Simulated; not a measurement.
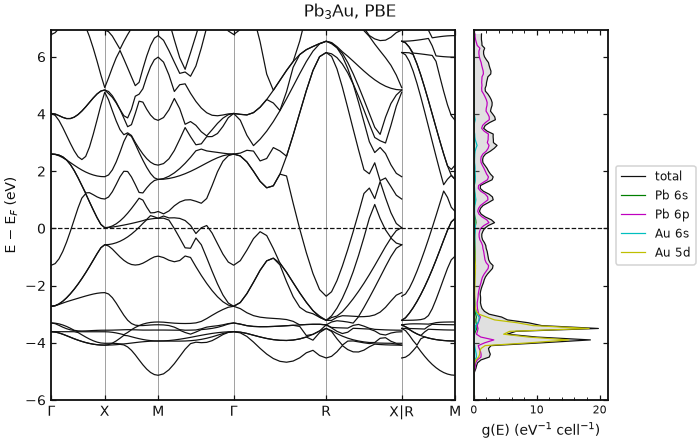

Band structure and density of states. Energies are counted from the Fermi level. The partial curves are projected on Löwdin-orthogonalised atomic shells.

System: Pb3Au, space group Pm-3m, 4 atoms in the cell.

```yaml
crystal:
  lattice:
    - [4.81515, 0.00000, 0.00000]
    - [0.00000, 4.81515, 0.00000]
    - [0.00000, 0.00000, 4.81515]
  atoms:
    - { symbol: Pb, position: [0.00000, 0.50000, 0.50000] }
    - { symbol: Pb, position: [0.50000, 0.50000, 0.00000] }
    - { symbol: Pb, position: [0.50000, 0.00000, 0.50000] }
    - { symbol: Au, position: [0.00000, 0.00000, 0.00000] }
```

Method: DFT PBE, scalar-relativistic, plane waves, PAW, no spin polarisation, 10×10×10 k mesh, 420 eV cutoff.

Is there a gap at the Fermi level?

Answer. A metal: 3 bands cross the Fermi level along this path.

Where is the centre of the Au 5d band?

Answer. Over the range shown, the centre of the Au 5d weight lies 3.4 eV below the Fermi level, and the shell is essentially full.

On which lines of the path do bands cross the Fermi level?

Answer. Bands cross the Fermi level on every line of the path.

The structure is an invented one, so it need not be a known or stable phase. Spin-orbit coupling is left out, which matters for Pb and Au.

Time and hardware: the PBE single point behind this (4 atoms in its input) took 63 s (wall time) on one thread of Arm Neoverse V1, with a peak memory of 0.53 GiB. Command: `dft run input.yaml --threads 1 --pin off --max-ram 2048MiB --backend cpu --events-out ev --progress --plain --runs-dir out`. The host was shared with other jobs. The program was a development build.
